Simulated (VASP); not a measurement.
# Lattice of TiNCl across functionals and dispersion corrections, part 2 of 4

How close do the usual functionals, with and without dispersion, come to the cell of TiNCl? The start is a cell from a database of measured crystal structures.

VASP 6.6.1, plane waves and PAW; the level of theory is named at each step.

Still holding for the runs below: This run has no spin polarisation, although Ti can carry a moment.

So far. Step 2 (Relaxation with LDA): It ends with a largest force of 0.004 eV/Å and a pressure of -0.04 GPa. The volume lies -5.7 % from that of the database's start, which holds the thermal and zero-point expansion of its experiment. LDA is known to overbind. The conventional cell has a = 3.209, b = 3.896 and c = 7.546 Å.

## (3) Relaxation with PBEsol

This step: PBEsol; plane waves and PAW (Ti_sv, N, Cl) (VASP 6.6.1).

PBEsol restores the gradient expansion of exchange and is tuned for the cells of solids.

INCAR reads:

```
SYSTEM = TiNCl
PREC = Accurate
ENCUT = 560
EDIFF = 1E-06
NELM = 100
ISMEAR = -1
SIGMA = 0.05
LREAL = .FALSE.
ALGO = Normal
GGA = PS
NBANDS = 30
LASPH = .TRUE.
LORBIT = 11
LWAVE = .FALSE.
LCHARG = .FALSE.
KPAR = 4
IBRION = 2
NSW = 60
ISIF = 3
EDIFFG = -0.01
```

POSCAR reads:

```
TiNCl
1.0
    3.2580000000      0.0000000000      0.0000000000
    0.0000000000      3.9370000000      0.0000000000
    0.0000000000      0.0000000000      7.8030000000
Ti N Cl
2 2 2
Direct
    0.0000000000      0.5000000000      0.1000000000
    0.5000000000      0.0000000000      0.9000000000
    0.5000000000      0.5000000000      0.9500000000
    0.0000000000      0.0000000000      0.0500000000
    0.5000000000      0.5000000000      0.3300000000
    0.0000000000      0.0000000000      0.6700000000
```

KPOINTS reads:

```
Automatic mesh
0
Gamma
7 6 3
0 0 0
```

Potentials, in the order of the species: Ti_sv, N and Cl (PBE family, release 64).

The run is started by

```console
$ mpirun -np 4 vasp_std
```

Output:

```text
[banner, memory and clock lines left out]
running    4 mpi-ranks, on    1 nodes
 distrk:  each k-point on    1 cores,    4 groups
 distr:  one band on    1 cores,    1 groups

 POSCAR found type information on POSCAR TiN Cl
 POSCAR found :  3 types and       6 ions
 [... a notice as in an earlier step ...]

 LDA part: xc-table for (Slater+PW92), standard interpolation
 POSCAR, INCAR and KPOINTS ok, starting setup
 FFT: planning ... GRIDC
 FFT: planning ... GRID_SOFT
 FFT: planning ... GRID
 WAVECAR not read
 entering main loop
       N       E                     dE             d eps       ncg     rms          rms(c)
DAV:   1     0.614523673710E+03    0.61452E+03   -0.24302E+04  1920   0.178E+03
DAV:   2     0.439619729028E+02   -0.57056E+03   -0.54779E+03  1990   0.515E+02
DAV:   3    -0.541670053066E+02   -0.98129E+02   -0.94760E+02  3190   0.179E+02
DAV:   4    -0.610357612781E+02   -0.68688E+01   -0.68553E+01  2860   0.466E+01
DAV:   5    -0.614386791162E+02   -0.40292E+00   -0.40285E+00  2654   0.955E+00    0.286E+01
DAV:   6    -0.491063192113E+02    0.12332E+02   -0.10189E+02  2480   0.786E+01    0.130E+01
DAV:   7    -0.480376223283E+02    0.10687E+01   -0.23062E+01  2536   0.366E+01    0.851E+00
DAV:   8    -0.477085058637E+02    0.32912E+00   -0.42064E+00  2476   0.174E+01    0.319E+00
DAV:   9    -0.476405887542E+02    0.67917E-01   -0.40420E-01  2938   0.498E+00    0.154E+00
DAV:  10    -0.476296223990E+02    0.10966E-01   -0.20295E-01  2470   0.378E+00    0.687E-01
DAV:  11    -0.476263316446E+02    0.32908E-02   -0.24836E-02  2472   0.124E+00    0.122E-01
DAV:  12    -0.476263657412E+02   -0.34097E-04   -0.12267E-03  2760   0.283E-01    0.691E-02
DAV:  13    -0.476264310085E+02   -0.65267E-04   -0.29584E-04  2568   0.127E-01    0.306E-02
DAV:  14    -0.476264306076E+02    0.40087E-06   -0.30459E-05  2816   0.450E-02    0.116E-02
DAV:  15    -0.476264345384E+02   -0.39308E-05   -0.12310E-05  2166   0.241E-02    0.244E-03
DAV:  16    -0.476264351639E+02   -0.62550E-06   -0.10760E-06   972   0.853E-03
   1 F= -.47626435E+02 E0= -.47626372E+02  d E =-.476264E+02
 curvature:   0.00 expect dE= 0.000E+00 dE for cont linesearch  0.000E+00
 trial: gam= 0.00000 g(F)=  0.437E-01 g(S)=  0.303E-01 ort = 0.000E+00 (trialstep = 0.100E+01)
 search vector abs. value=  0.740E-01
 bond charge predicted
       N       E                     dE             d eps       ncg     rms          rms(c)
DAV:   1    -0.476670157058E+02   -0.40581E-01   -0.12966E+01  2560   0.558E+01    0.382E+00
DAV:   2    -0.476569100540E+02    0.10106E-01   -0.18241E+00  1992   0.116E+01    0.164E+00
DAV:   3    -0.476241799709E+02    0.32730E-01   -0.20941E-01  2688   0.288E+00    0.699E-01
DAV:   4    -0.476248243987E+02   -0.64443E-03   -0.65530E-02  3008   0.179E+00    0.516E-01
DAV:   5    -0.476257017657E+02   -0.87737E-03   -0.61530E-03  2648   0.708E-01    0.294E-01
DAV:   6    -0.476282187516E+02   -0.25170E-02   -0.35008E-03  3042   0.341E-01    0.801E-02
DAV:   7    -0.476284529410E+02   -0.23419E-03   -0.10368E-03  2774   0.167E-01    0.303E-02
DAV:   8    -0.476284621040E+02   -0.91630E-05   -0.76059E-05  2556   0.518E-02    0.128E-02
DAV:   9    -0.476284618838E+02    0.22019E-06   -0.41380E-06  1998   0.163E-02
   2 F= -.47628462E+02 E0= -.47628356E+02  d E =-.202672E-02
[... from here on, the cycles between the ionic steps are left out ...]
   3 F= -.47645927E+02 E0= -.47645846E+02  d E =-.194922E-01
   4 F= -.47647286E+02 E0= -.47647204E+02  d E =-.135898E-02
   5 F= -.47647286E+02 E0= -.47647204E+02  d E =-.135864E-02
   6 F= -.47647776E+02 E0= -.47647694E+02  d E =-.489819E-03
   7 F= -.47647836E+02 E0= -.47647754E+02  d E =-.550079E-03
   8 F= -.47648213E+02 E0= -.47648130E+02  d E =-.376498E-03
   9 F= -.47649267E+02 E0= -.47649186E+02  d E =-.143125E-02
  10 F= -.47650831E+02 E0= -.47650750E+02  d E =-.299449E-02
  11 F= -.47651972E+02 E0= -.47651893E+02  d E =-.413583E-02
  12 F= -.47652986E+02 E0= -.47652903E+02  d E =-.101435E-02
  13 F= -.47653118E+02 E0= -.47653032E+02  d E =-.114592E-02
  14 F= -.47653668E+02 E0= -.47653581E+02  d E =-.549847E-03
  15 F= -.47654063E+02 E0= -.47653974E+02  d E =-.944721E-03
  16 F= -.47654373E+02 E0= -.47654286E+02  d E =-.310807E-03
  17 F= -.47654399E+02 E0= -.47654313E+02  d E =-.336149E-03
  18 F= -.47654529E+02 E0= -.47654447E+02  d E =-.130337E-03
  19 F= -.47654531E+02 E0= -.47654448E+02  d E =-.132555E-03
  20 F= -.47654529E+02 E0= -.47654446E+02  d E =-.130682E-03
 curvature:  -1.12 expect dE=-0.835E-04 dE for cont linesearch -0.104E-06
 trial: gam=-0.06353 g(F)=  0.319E-04 g(S)=  0.426E-04 ort =-0.115E-04 (trialstep = 0.775E+00)
 search vector abs. value=  0.817E-04
 bond charge predicted
       N       E                     dE             d eps       ncg     rms          rms(c)
DAV:   1    -0.476546145024E+02   -0.85492E-04   -0.90350E-03  1920   0.763E-01    0.545E-02
DAV:   2    -0.476545910867E+02    0.23416E-04   -0.48927E-04  2134   0.191E-01    0.325E-02
DAV:   3    -0.476545673253E+02    0.23761E-04   -0.54969E-05  2210   0.621E-02    0.130E-02
DAV:   4    -0.476545641644E+02    0.31609E-05   -0.15329E-05  2618   0.335E-02    0.413E-03
DAV:   5    -0.476545642513E+02   -0.86935E-07   -0.19618E-06  1296   0.132E-02
  21 F= -.47654564E+02 E0= -.47654481E+02  d E =-.349047E-04
 trial-energy change:   -0.000035  1 .order   -0.000034   -0.000058   -0.000010
 step:   0.9290(harm=  0.9290)  dis= 0.00094  next Energy=   -47.654564 (dE=-0.349E-04)
 reached required accuracy - stopping structural energy minimisation
```

Wall time 3 min (4 MPI ranks of AMD EPYC 9R45, shared host); peak memory 1.1 GiB.

OUTCAR, selected parts (step 3):

```text
 Found     32 irreducible k-points:

   NELECT =      48.0000    total number of electrons

 E-fermi :   3.7027

 k-point     1 :       0.0000    0.0000    0.0000
  band No.  band energies     occupation
    ...
     20       1.0721      2.00000
     21       1.5687      2.00000
     22       1.6166      2.00000
     23       2.5688      2.00000
     24       3.4444      1.98866
     25       3.9610      0.01135
     26       5.2047      0.00000
     27       5.5344      0.00000
     28       5.7410      0.00000
     29       5.7862      0.00000
    ...

 k-point     2 :       0.1429    0.0000    0.0000
  band No.  band energies     occupation
    ...
     20       1.0405      2.00000
     21       1.0971      2.00000
     22       1.7838      2.00000
     23       1.9107      2.00000
     24       2.5893      2.00000
     25       4.6904      0.00000
     26       5.4455      0.00000
     27       5.5214      0.00000
     28       5.7910      0.00000
     29       5.8818      0.00000
    ...

  Total       -0.0001500     -0.0025324      0.0190488      0.0000000      0.0000000      0.0000000
  in kB       -0.0023319     -0.0393683      0.2961298      0.0000000      0.0000000      0.0000000
  external PRESSURE =       0.0848099 kB  Pullay stress =       0.0000000 kB

  energy-cutoff  :      560.00
  volume of cell :      103.06
      direct lattice vectors                 reciprocal lattice vectors
     3.234694636  0.000000000  0.000000000     0.309148192  0.000000000  0.000000000
     0.000000000  3.925599073  0.000000000     0.000000000  0.254738189  0.000000000
     0.000000000  0.000000000  8.116258588     0.000000000  0.000000000  0.123209480

 POSITION                                       TOTAL-FORCE (eV/Angst)
 -----------------------------------------------------------------------------------
      0.00000      1.96280      0.76197         0.000000      0.000000      0.001914
      1.61735      0.00000      7.35429         0.000000      0.000000     -0.001914
      1.61735      1.96280      7.73061         0.000000      0.000000     -0.005984
      0.00000      0.00000      0.38565         0.000000      0.000000      0.005984
      1.61735      1.96280      2.58369         0.000000      0.000000     -0.006326
      0.00000      0.00000      5.53257         0.000000      0.000000      0.006326
 -----------------------------------------------------------------------------------
    total drift:                                0.000000     -0.000000      0.000000

  FREE ENERGIE OF THE ION-ELECTRON SYSTEM (eV)
  ---------------------------------------------------
  free  energy   TOTEN  =       -47.6545642513 eV

  energy  without entropy=      -47.6543976456  energy(sigma->0) =      -47.65448095

 total charge
# of ion       s       p       d       tot
------------------------------------------
    1        2.214   6.263   1.881  10.358
    2        2.214   6.263   1.881  10.358
    3        1.269   2.478   0.000   3.747
    4        1.269   2.478   0.000   3.747
    5        1.595   3.503   0.000   5.098
    6        1.595   3.503   0.000   5.098
--------------------------------------------------
tot         10.155  24.488   3.762  38.405

[... 9 parts as in an earlier step ...]

[... 5 further parts left out ...]
```

The bonds form layers, held to each other by dispersion, which PBEsol lacks, so the spacing between them is unreliable. The PAW data sets were made with PBE, which is usual practice but a small mismatch for other functionals.

The steps of the relaxation:

| step | energy less that of the first step (eV) | largest force (eV/Å) | pressure (GPa) | volume (Å³) |
| --- | --- | --- | --- | --- |
| 1 | 0.0000 | 0.6396 | -1.48 | 100.09 |
| 2 | -0.0020 | 0.4955 | 2.37 | 97.87 |
| 3 | -0.0195 | 0.0656 | 0.43 | 98.93 |
| 4 | -0.0209 | 0.0793 | -0.05 | 99.42 |
| 5 | -0.0209 | 0.0797 | -0.07 | 99.42 |
| 6 | -0.0213 | 0.0550 | 0.03 | 99.47 |
| 7 | -0.0214 | 0.0387 | 0.10 | 99.51 |
| 8 | -0.0218 | 0.0362 | 0.11 | 99.61 |
| 9 | -0.0228 | 0.0266 | 0.10 | 99.92 |
| 10 | -0.0244 | 0.0425 | 0.07 | 100.54 |
| 11 | -0.0255 | 0.0776 | 0.04 | 101.77 |
| 12 | -0.0266 | 0.0636 | 0.06 | 102.04 |
| 13 | -0.0267 | 0.0692 | 0.05 | 102.20 |
| 14 | -0.0272 | 0.0565 | 0.02 | 102.41 |
| 15 | -0.0276 | 0.0309 | -0.05 | 102.82 |
| 16 | -0.0279 | 0.0163 | 0.07 | 102.87 |
| 17 | -0.0280 | 0.0236 | 0.14 | 102.90 |
| 18 | -0.0281 | 0.0169 | 0.00 | 103.12 |
| 19 | -0.0281 | 0.0174 | -0.01 | 103.09 |
| 20 | -0.0281 | 0.0178 | 0.01 | 103.07 |
| 21 | -0.0281 | 0.0063 | 0.01 | 103.06 |

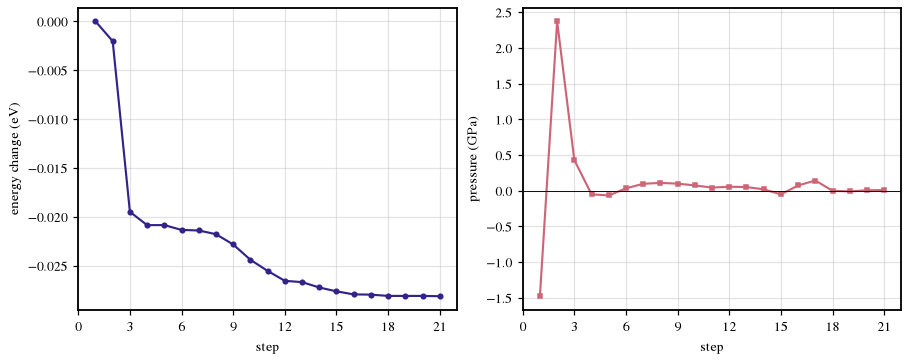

Energy and pressure along the relaxation.

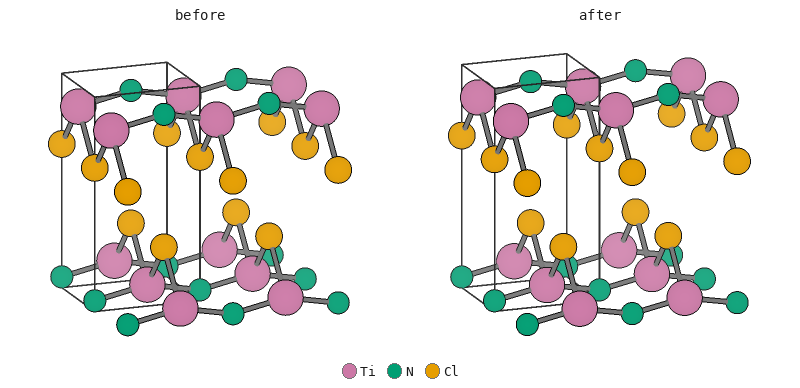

Before and after, at one scale.

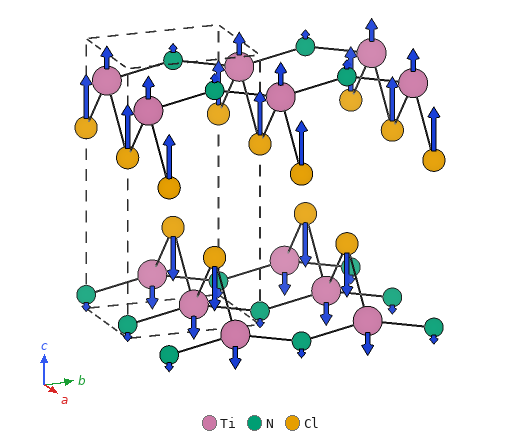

Displacements in the relaxation, exaggerated, measured against the changing cell; the longest in the cell stands for 0.09 Å. 2×2×1 cells are drawn. Some periodic images of atoms are drawn too.

| conventional cell, symmetrised | before | after | change |
| --- | --- | --- | --- |
| a (Å) | 3.258 | 3.235 | -0.7 % |
| b (Å) | 3.937 | 3.926 | -0.3 % |
| c (Å) | 7.803 | 8.116 | +4.0 % |
| volume (Å³/atom) | 16.68 | 17.18 | +3.0 % |

The atoms that moved most (Å, as changes of fractional coordinates times the final cell):

| atom | dx | dy | dz | length |
| --- | --- | --- | --- | --- |
| Cl5 | 0.000 | 0.000 | -0.095 | 0.095 |
| Cl6 | 0.000 | 0.000 | 0.095 | 0.095 |
| Ti2 | 0.000 | 0.000 | 0.050 | 0.050 |
| Ti1 | 0.000 | 0.000 | -0.050 | 0.050 |
| N3 | 0.000 | 0.000 | 0.020 | 0.020 |
| N4 | 0.000 | 0.000 | -0.020 | 0.020 |

The relaxed structure:

```xyz
6
Lattice="3.2347 0.0000 0.0000 0.0000 3.9256 0.0000 0.0000 0.0000 8.1163" Properties=species:S:1:pos:R:3 pbc="T T T"
Ti    0.0000    1.9628    0.7620
Ti    1.6173    0.0000    7.3543
N     1.6173    1.9628    7.7306
N     0.0000    0.0000    0.3857
Cl    1.6173    1.9628    2.5837
Cl    0.0000    0.0000    5.5326
```

This step gave:

* free energy (TOTEN): -47.65 eV
* energy at zero smearing: -47.65 eV
* Fermi energy: 3.703 eV
* pressure: 0.008481 GPa
* SCF cycles over all ionic steps: 159
* gap on the k-mesh: 0.5166 eV
* least direct gap on the k-mesh: 0.5166 eV

It ends at 17.18 Å³/atom, +3.0 % from the start, with 0.01 GPa left. The conventional cell has a = 3.235, b = 3.926 and c = 8.116 Å.

## (4) Relaxation with r2SCAN

This step: r2SCAN; plane waves and PAW (Ti_sv, N, Cl) (VASP 6.6.1).

r2SCAN adds the kinetic-energy density, costs more than a GGA and is run with LASPH.

Changes to INCAR since step 3:

```diff
@@ -9,5 +9,5 @@
 ALGO = Normal
-GGA = PS
+METAGGA = R2SCAN
+LASPH = .TRUE.
 NBANDS = 30
-LASPH = .TRUE.
 LORBIT = 11
```

POSCAR is that of step 3.

KPOINTS is that of step 3.

The run is started by

```console
$ mpirun -np 4 vasp_std
```

Output:

```text
[banner, memory and clock lines left out]
running    4 mpi-ranks, on    1 nodes
[...]
[... a notice as in an earlier step ...]

 LDA part: xc-table for (None), standard interpolation
 POSCAR, INCAR and KPOINTS ok, starting setup
[...]
entering main loop
       N       E                     dE             d eps       ncg     rms          rms(c)
DAV:   1     0.607053528563E+03    0.60705E+03   -0.24678E+04  1920   0.182E+03
DAV:   2     0.153024947077E+02   -0.59175E+03   -0.56881E+03  1986   0.531E+02
DAV:   3    -0.861267332293E+02   -0.10143E+03   -0.98260E+02  3172   0.186E+02
DAV:   4    -0.938894786814E+02   -0.77627E+01   -0.77444E+01  2906   0.490E+01
[...]
DAV:  14    -0.672261682780E+02    0.25109E-04   -0.99224E-05  2418   0.707E-02    0.135E-02
DAV:  15    -0.672261681338E+02    0.14418E-06   -0.25205E-05  2642   0.356E-02    0.729E-03
DAV:  16    -0.672261672622E+02    0.87154E-06   -0.37220E-06  1840   0.166E-02
   1 F= -.67226167E+02 E0= -.67226165E+02  d E =-.672262E+02
[... from here on, the cycles between the ionic steps are left out ...]
   2 F= -.67234119E+02 E0= -.67234117E+02  d E =-.795215E-02
   3 F= -.67240425E+02 E0= -.67240422E+02  d E =-.142573E-01
   5 F= -.67242469E+02 E0= -.67242467E+02  d E =-.204483E-02
   7 F= -.67243399E+02 E0= -.67243396E+02  d E =-.929089E-03
   9 F= -.67245317E+02 E0= -.67245315E+02  d E =-.191861E-02
  11 F= -.67246545E+02 E0= -.67246542E+02  d E =-.122765E-02
  13 F= -.67247347E+02 E0= -.67247345E+02  d E =-.802665E-03
  15 F= -.67247499E+02 E0= -.67247497E+02  d E =-.954591E-03
  17 F= -.67247854E+02 E0= -.67247851E+02  d E =-.354328E-03
  19 F= -.67247969E+02 E0= -.67247966E+02  d E =-.115303E-03
  21 F= -.67248092E+02 E0= -.67248089E+02  d E =-.122584E-03
  23 F= -.67248144E+02 E0= -.67248141E+02  d E =-.520381E-04
  24 F= -.67248166E+02 E0= -.67248163E+02  d E =-.223512E-04
  25 F= -.67248171E+02 E0= -.67248168E+02  d E =-.272246E-04
[...]
reached required accuracy - stopping structural energy minimisation
```

Elapsed: 13 min, on 4 MPI ranks; peak memory 1.1 GiB.

From OUTCAR (step 4):

```text
  Total        0.0475141      0.0007800      0.0171465      0.0000000      0.0000000      0.0000000
  in kB        0.7357160      0.0120773      0.2654988      0.0000000      0.0000000      0.0000000
  external PRESSURE =       0.3377641 kB  Pullay stress =       0.0000000 kB

 POSITION                                       TOTAL-FORCE (eV/Angst)
 -----------------------------------------------------------------------------------
      0.00000      1.96865      0.77670         0.000000      0.000000     -0.008512
      1.63159      0.00000      7.27677         0.000000      0.000000      0.008512
      1.63159      1.96865      7.68086         0.000000      0.000000     -0.007385
      0.00000      0.00000      0.37261         0.000000      0.000000      0.007385
      1.63159      1.96865      2.60824         0.000000      0.000000     -0.008809
      0.00000      0.00000      5.44523         0.000000      0.000000      0.008809
 -----------------------------------------------------------------------------------
    total drift:                                0.000000     -0.000000      0.000000

  FREE ENERGIE OF THE ION-ELECTRON SYSTEM (eV)
  ---------------------------------------------------
  free  energy   TOTEN  =       -67.2481708574 eV

  energy  without entropy=      -67.2481658592  energy(sigma->0) =      -67.24816836

[... 2 parts as in an earlier step ...]

[... 2 further parts left out ...]
[key lines of the parts left out:]
E-fermi :   3.7083
```

The bonds form layers, held to each other by dispersion, which r2SCAN holds only at short range, so the spacing between them may come out too wide.

Relaxation path (22 of 25):

| step | energy less that of the first step (eV) | largest force (eV/Å) | pressure (GPa) | volume (Å³) |
| --- | --- | --- | --- | --- |
| 1 | 0.0000 | 0.4496 | 1.04 | 100.09 |
| 2 | -0.0080 | 0.2957 | -0.72 | 101.67 |
| 3 | -0.0143 | 0.1490 | -0.05 | 101.03 |
| 4 | -0.0162 | 0.0587 | 0.19 | 101.06 |
| 6 | -0.0172 | 0.0517 | -0.09 | 101.53 |
| 7 | -0.0172 | 0.0516 | -0.20 | 101.66 |
| 8 | -0.0181 | 0.0505 | -0.15 | 101.78 |
| 9 | -0.0191 | 0.0474 | -0.01 | 102.12 |
| 10 | -0.0196 | 0.0397 | 0.08 | 102.15 |
| 11 | -0.0204 | 0.0414 | 0.39 | 102.25 |
| 12 | -0.0206 | 0.0319 | 0.32 | 102.35 |
| 14 | -0.0211 | 0.0557 | -0.40 | 103.30 |
| 15 | -0.0213 | 0.0393 | -0.16 | 102.97 |
| 16 | -0.0215 | 0.0283 | -0.13 | 103.05 |
| 17 | -0.0217 | 0.0364 | -0.09 | 103.31 |
| 18 | -0.0218 | 0.0222 | 0.02 | 103.25 |
| 19 | -0.0218 | 0.0147 | 0.08 | 103.21 |
| 20 | -0.0219 | 0.0113 | 0.09 | 103.25 |
| 22 | -0.0220 | 0.0122 | -0.01 | 103.42 |
| 23 | -0.0220 | 0.0118 | 0.00 | 103.42 |
| 24 | -0.0220 | 0.0107 | 0.01 | 103.44 |
| 25 | -0.0220 | 0.0088 | 0.03 | 103.47 |

| conventional cell, symmetrised | before | after | change |
| --- | --- | --- | --- |
| a (Å) | 3.258 | 3.263 | +0.2 % |
| b (Å) | 3.937 | 3.937 | +0.0 % |
| c (Å) | 7.803 | 8.053 | +3.2 % |
| volume (Å³/atom) | 16.68 | 17.25 | +3.4 % |

The atoms that moved most (Å, as changes of fractional coordinates times the final cell):

| atom | dx | dy | dz | length |
| --- | --- | --- | --- | --- |
| Cl6 | 0.000 | 0.000 | 0.049 | 0.049 |
| Cl5 | 0.000 | 0.000 | -0.049 | 0.049 |
| N3 | 0.000 | 0.000 | 0.030 | 0.030 |
| N4 | 0.000 | 0.000 | -0.030 | 0.030 |
| Ti1 | 0.000 | 0.000 | -0.029 | 0.029 |
| Ti2 | 0.000 | 0.000 | 0.029 | 0.029 |

Final coordinates:

```
Ti N Cl
1.0
     3.26318    0.00000    0.00000
     0.00000    3.93730    0.00000
     0.00000    0.00000    8.05347
Ti N Cl
2 2 2
Direct
  0.00000 0.50000 0.09644
  0.50000 0.00000 0.90356
  0.50000 0.50000 0.95373
  0.00000 0.00000 0.04627
  0.50000 0.50000 0.32387
  0.00000 0.00000 0.67613
```

It ends at 17.25 Å³/atom, +3.4 % from the start, with 0.03 GPa left. The conventional cell has a = 3.263, b = 3.937 and c = 8.053 Å.

[end of part 2 of 4]

[Lines on the potential files, build, host, timing and source positions are cut from VASP's logs without a mark.]

[Logs are printed without paths, hosts, clocks, repeated set-up lines and the standing remarks that a program may print on its own settings, such as how far it seeks lower states.]

[Hosts, paths, dates, database ids (printed as entryN), source tags and the programs' standing remarks are cut or masked in the printed files.]

[A measured line is paired with the nearest computed mode of its activity, which favours agreement.]

[In band tables of VASP the shares of atoms and orbitals are scaled to a sum of 1 inside the atoms' spheres.]
